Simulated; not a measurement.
## Run report: ZnO, single-point calculation

ZnO (Cc, 4 atoms in the cell), computed with DFT LDA, scalar-relativistic, plane waves, PAW, PAW set soft_1, no spin polarisation.

The structure derives from an entry of the Crystallography Open Database. Figures and captions count atoms from 1; the log counts them from 0 in places.

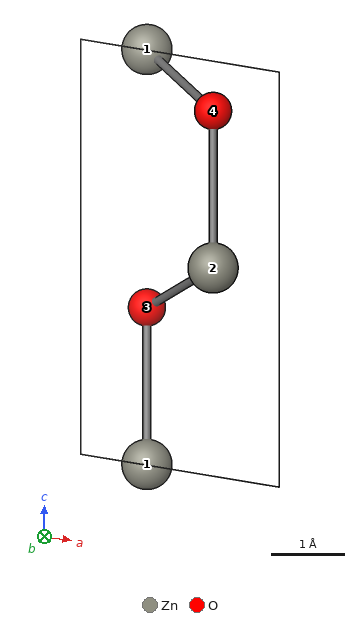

Figure 1. The structure as given in the input (ball-and-stick view of the cell of the calculation, along the b axis; atoms are numbered from 1 in the order of the input). Near neighbours in the crystal (not all of them lie inside the picture): Zn has 4 O at 1.86 to 2.17 Å; O has 4 Zn at 1.86 to 2.17 Å.

## Summary

```tsv
quantity	value
outcome	converged
space group (tolerance 0.01 Å)	Cc (9)
electrons treated	36
free energy	−7603.3258 eV
Fermi energy	6.386 eV
gap on the k-point mesh	0.51 eV
pressure	−9.86 GPa
largest force (length of the vector)	0.835 eV/Å
hardware	1 thread of Arm Neoverse N1, 98 GiB of memory available, shared host
wall time	1.8 min
peak memory	0.57 GiB
```

## Notes

Warnings of the run: the PAW datasets were made with another functional.

## The input
```yaml
crystal:
  lattice:
    - [3.1871780739, 0.0, -0.3187178074]
    - [-1.5935890369, 2.7601771784, 0.1593589037]
    - [-0.5153192663, 0.0, 5.7200438557]
  atoms:
    - { symbol: Zn, position: [0.3333333333, 0.6666666667, 0.0018514197] }
    - { symbol: Zn, position: [0.6666666667, 0.3333333333, 0.5018514197] }
    - { symbol: O, position: [0.3333333333, 0.6666666667, 0.3802485803] }
    - { symbol: O, position: [0.6666666667, 0.3333333333, 0.8802485803] }
basis:
  ecutwfc: 520.0
kpoints:
  mp_grid: { grid: [12, 12, 6] }
hamiltonian:
  xc: lda
  pseudopotentials: { kind: paw, paw: { folder: soft_1 } }
scf:
  occupations: { method: gaussian, width: 0.05 }
output:
  forces: true
  stress: true
  eigenvalues: true
  write_density: true
  write_potential: true
  elf: true
  volumetric_format: npy
```

Launch command:
```bash
dft run input.yaml --threads 1 --pin off --max-ram 2048MiB --backend cpu --events-out ev --progress --plain --runs-dir out
```

## The program's output
```
Warning: [file] the record states the generating functional pbe (its physics header spells it `PBE`), which answers neither for hamiltonian.xc's functional nor for the lda family's — results may be inconsistent (PPs are generated against a specific XC)
Warning: [file] the record states the generating functional pbe (its physics header spells it `PBE`), which answers neither for hamiltonian.xc's functional nor for the lda family's — results may be inconsistent (PPs are generated against a specific XC)
Engine: dft, aarch64-unknown-linux-gnu
Pseudopotentials: kind: paw
Pseudopotential: Zn, paw, valence charge 12, recommended cutoff 420 eV (normal), [file]
Pseudopotential: O, paw, valence charge 6, recommended cutoff 420 eV (normal), [file]
Functional definition: SPW92
  exchange = slater_x
  correlation = pw_c
Crystal: 4 atoms, lattice volume = 49.867 Å³
Basis set: ecut = 520 eV, 1331 PW (Γ)
Bands: 22, of which v1, the nominal top of the filled ones, is band 18 counted from 1 (17 counted from 0)
Symmetry: 2 space group operations
Space group: Cc (ITA 9), of the structure as read, at distance tolerance 3.7e-5 Å
k-points: 242 of 864 (time reversal used)
Non-local potential: Zn, projectors of the file, l = 0: 2, l = 1: 2, l = 2: 3, l = 3: 1
Non-local potential: O, projectors of the file, l = 0: 2, l = 1: 2, l = 2: 1
PAW form: soft (Blöchl's): semilocal exchange-correlation on the pseudo side does not see the compensation charge
PAW frozen core: Zn, regenerated for the run's functional, and the local potential with it (the file was generated under x = pbe(κ = 0.804, μ = 0.2195149727645171), c = pbe(β = 0.06672455060314922))
PAW frozen core: O, regenerated for the run's functional, and the local potential with it (the file was generated under x = pbe(κ = 0.804, μ = 0.2195149727645171), c = pbe(β = 0.06672455060314922))
PAW one-centre angular grid: Zn, 590 points (default); XC on 64 Gauss nodes
PAW one-centre angular grid: O, 110 points (default); XC on 64 Gauss nodes
Initial density: superposition of atomic densities (chi_scale 0.1, normalization cell, long waves kept (reshape's long-wave potential 0.00 eV rms))
Initial wavefunctions: pseudopotential atomic-orbital guess
Functional: x = slater, c = lda
SCF iter   1: F=—  HF=-7604.320958 eV  |F-HF|=—  |Δ(HF+E_count)|=         —  Δρ=1.08e-1  dr2=3.16e0  ethr=3.10e-3  ⟨swp⟩=6.1  Hψ=27869  notcnv=0
preconditioner: auto → Resta (q_TF=auto, 2.584 Å⁻¹)  ε∞=6.5  [insulator: Δε(μ)=0.729 eV  Ē_g=13.412 eV  σ=0.050 eV  W_gap=1.00  n_scr=18 (ndim 8)  ℏωp=31.6 eV  f_vac=0.000  D(μ)=0.00/eV (n_scr^D=0)  ε∞_Penn≈6.5]
SCF iter   2: F=—  HF=-7603.446645 eV  |F-HF|=—  |Δ(HF+E_count)|=   8.74e-1  Δρ=2.27e-2  dr2=1.77e-1  ethr=3.10e-3  ⟨swp⟩=2.8  Hψ=12431  notcnv=0
SCF iter   3: F=—  HF=-7603.328110 eV  |F-HF|=—  |Δ(HF+E_count)|=   1.19e-1  Δρ=1.64e-2  dr2=1.15e-1  ethr=4.91e-4  ⟨swp⟩=2.0  Hψ=12100  notcnv=0
SCF iter   4: F=—  HF=-7603.317004 eV  |F-HF|=—  |Δ(HF+E_count)|=   1.11e-2  Δρ=7.74e-3  dr2=1.66e-2  ethr=3.20e-4  ⟨swp⟩=2.4  Hψ=10256  notcnv=0
SCF iter   5: F=—  HF=-7603.326024 eV  |F-HF|=—  |Δ(HF+E_count)|=   9.02e-3  Δρ=2.14e-3  dr2=2.72e-3  ethr=4.60e-5  ⟨swp⟩=2.0  Hψ=12091  notcnv=0
SCF iter   6: F=—  HF=-7603.325781 eV  |F-HF|=—  |Δ(HF+E_count)|=   2.43e-4  Δρ=8.08e-4  dr2=2.22e-4  ethr=7.55e-6  ⟨swp⟩=2.9  Hψ=9712  notcnv=0
SCF iter   7: F=—  HF=-7603.325799 eV  |F-HF|=—  |Δ(HF+E_count)|=   1.79e-5  Δρ=1.27e-4  dr2=4.20e-6  ethr=6.17e-7  ⟨swp⟩=2.8  Hψ=10136  notcnv=0
SCF iter   8: F=—  HF=-7603.325799 eV  |F-HF|=—  |Δ(HF+E_count)|=   9.16e-7  Δρ=1.74e-5  dr2=1.79e-7  ethr=1.17e-8  ⟨swp⟩=2.0  Hψ=8513  notcnv=0
SCF iter   9: F=-7603.325800 eV  HF=-7603.325800 eV  |F-HF|=1.20e-9  |Δ(HF+E_count)|=   7.06e-8  Δρ=2.85e-6  dr2=4.27e-9  ethr=2.78e-10  ⟨swp⟩=9.0  Hψ=39668  notcnv=0
SCF 1 converged in 9 iterations: F = -7603.325800 eV  dr2 = 4.27e-9
  greatest PAW one-centre occupation: 0.988 electrons in one spin orbital (limit 2), on the Zn atom at site 1 (counted from 0), in its partial waves of l = 2
```

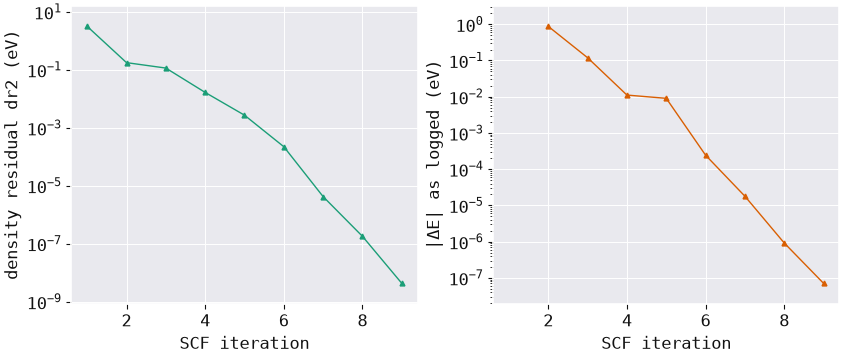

Figure 2. Convergence of the self-consistent field: density residual dr2 and size of the energy change against the SCF iteration. The residual falls at every step.

```
SCF converged after 9 iterations
Free energy (F): -7603.325800 eV
Harris-Foulkes:  -7603.325800 eV  (|F-HF|=1.20e-9)
Internal energy: -7603.325800 eV  (E = F + TS)
E sigma→0 (E₀):  -7603.325800 eV
Fermi energy:    6.386175 eV
--- Per-component energies (eV) ---
  E_band       = 26.277522
  E_kinetic    = 625.144703
  E_local      = -4518.585255  (includes V_loc(G=0)·N_el)
  E_nonlocal   = 1763.132613
  E_hartree    = 1688.646863
  E_xc         = -293.443175
  E_vxc        = -280.656817  (∫ρ·V_xc dr)
  E_paw        = -3957.923332  (= ΣΔE_a)
  E_vpaw       = -940.050312  (= ΣTr[D̂ρ^β])
  E_aug_tail   = 0.000553  (compensation charges beyond the density's cutoff)
  E_ewald      = -2913.606899
  E_core_change = 3.308130  (= ΣΔE_core)
  E_smearing   = -0.000000  (= −TS)
  E_closure    = -0.000000  (closes the sum)
  Σ components = -7603.325800   (vs F -7603.325800, Δ=0.00e0)
--- Forces (eV/Å), atoms counted from 1 ---
  atom   1  Zn     0.71283158     0.33020570     0.25388201
  atom   2  Zn     0.71283158    -0.33020570     0.25388201
  atom   3  O     -0.71282748     0.35374434    -0.25388094
  atom   4  O     -0.71282748    -0.35374434    -0.25388094
  max |Σ_I F_I| component: 8.19e-6 eV/Å
--- Stress (GPa, compression-positive) ---
       -4.061665      -0.000000       9.046412
       -0.000000      -5.371327      -0.000000
        9.046412      -0.000000     -20.161827
  P = ⅓ Tr σ = -9.8649 GPa (-98.649 kbar)
--- Band table (eV; the first three rows and the last of 242) ---
  k-point 0: bands = ["-11.4313", "-10.8541", "0.2891", "0.2950", "0.4009", "0.4775", "0.5732", "0.5834", "1.4641", "1.4721", "1.5703", "1.5876", "2.1137", "5.6194", "5.6673", "5.7139", "6.0742", "6.1328", "6.6392", "11.2873", "12.9953", "17.9798"]
  k-point 1: bands = ["-11.3951", "-10.8954", "0.2703", "0.2796", "0.3723", "0.4603", "0.5795", "0.5972", "1.4709", "1.4744", "1.5696", "1.5854", "2.3118", "5.1429", "5.6628", "5.6930", "6.0641", "6.1031", "7.2209", "10.8626", "13.4170", "17.4437"]
  k-point 2: bands = ["-11.2944", "-11.0062", "0.2255", "0.2436", "0.3643", "0.4227", "0.5911", "0.6055", "1.4813", "1.4836", "1.5668", "1.5783", "2.8293", "4.3287", "5.7381", "5.7577", "6.0070", "6.0265", "8.1397", "10.0348", "14.2550", "16.3731"]
  k-point 241: bands = ["-10.6477", "-10.5916", "0.2668", "0.4847", "0.6465", "0.8260", "1.0957", "1.1089", "1.4158", "1.4691", "1.6904", "1.8158", "2.2695", "2.9956", "3.4314", "4.0005", "4.7171", "4.7248", "11.3001", "12.4899", "14.6222", "14.8915"]
```

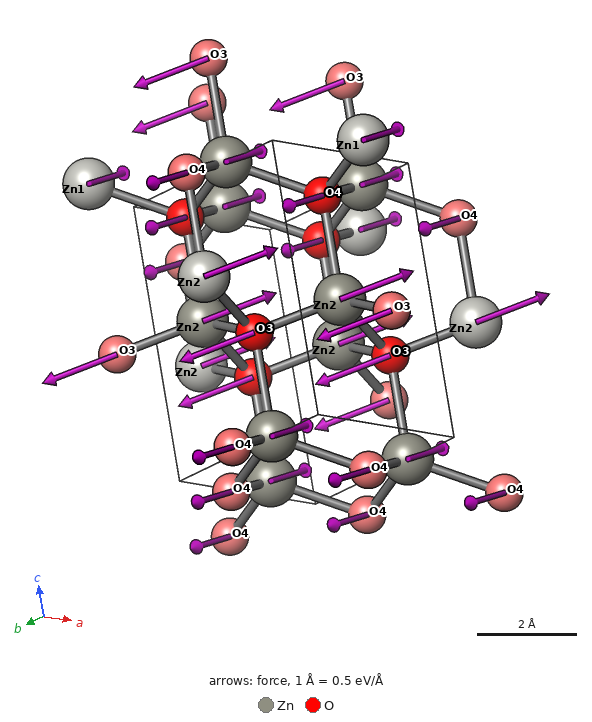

Figure 3. Forces on the atoms as pink arrows (ball-and-stick view of the cell 2 times as large as that of the calculation, set on its symmetry axes, seen at an oblique angle; neighbours outside the cell are drawn fainter; atoms are numbered from 1 in the order of the input). The largest act on O3, O4 (0.84 eV/Å); Zn1, Zn2 (0.83 eV/Å). The geometry is not a stationary point of this energy.

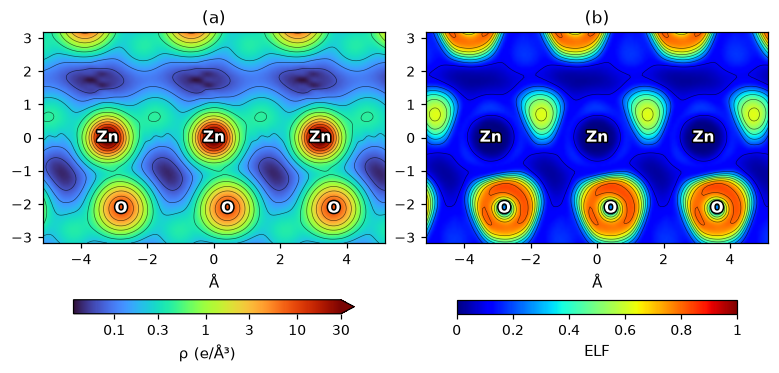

Figure 4. (a) valence pseudo-density; (b) electron localisation function on the (010) plane of the conventional cell. Atoms in the plane: Zn and O. Away from the nuclei the density in this plane falls to 0.04 e/Å³ at its lowest. In a PAW calculation such maps are meaningful between the atoms, not at the nuclei.

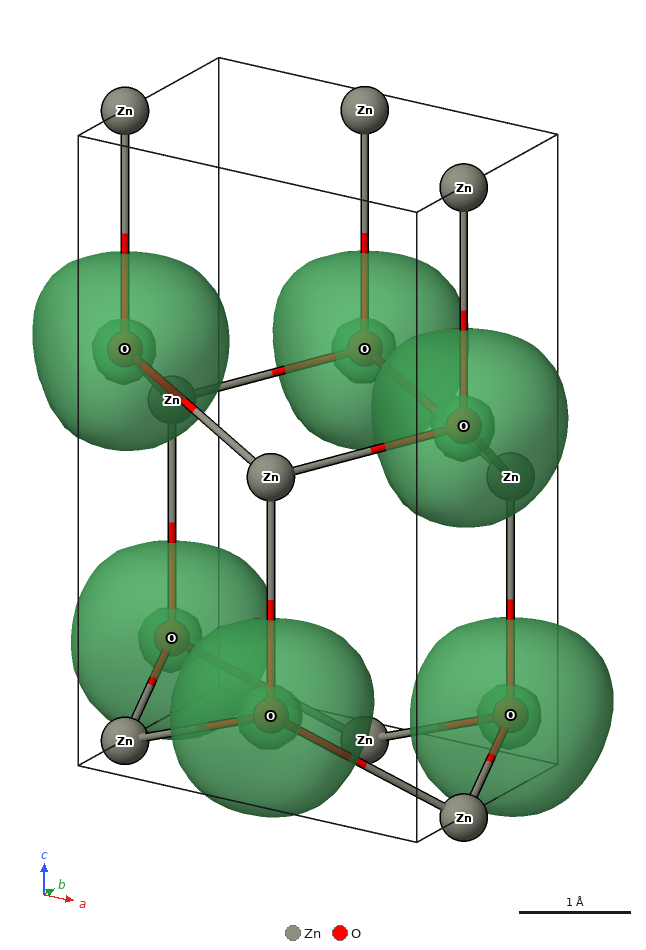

Figure 5. Isosurface of the electron localisation function at 0.6 (green), seen slightly off an axis. Only the valence region is drawn (cores and ρ < 0.01 e/Å³ removed). Sticks mark near contacts. The outline is the cell set on symmetry axes. Along the contacts the grid gives the following. Zn–O (1.86 Å): the ELF is about 0.30 at the midpoint. Zn–O (1.97 Å): the ELF is about 0.25 at the midpoint.
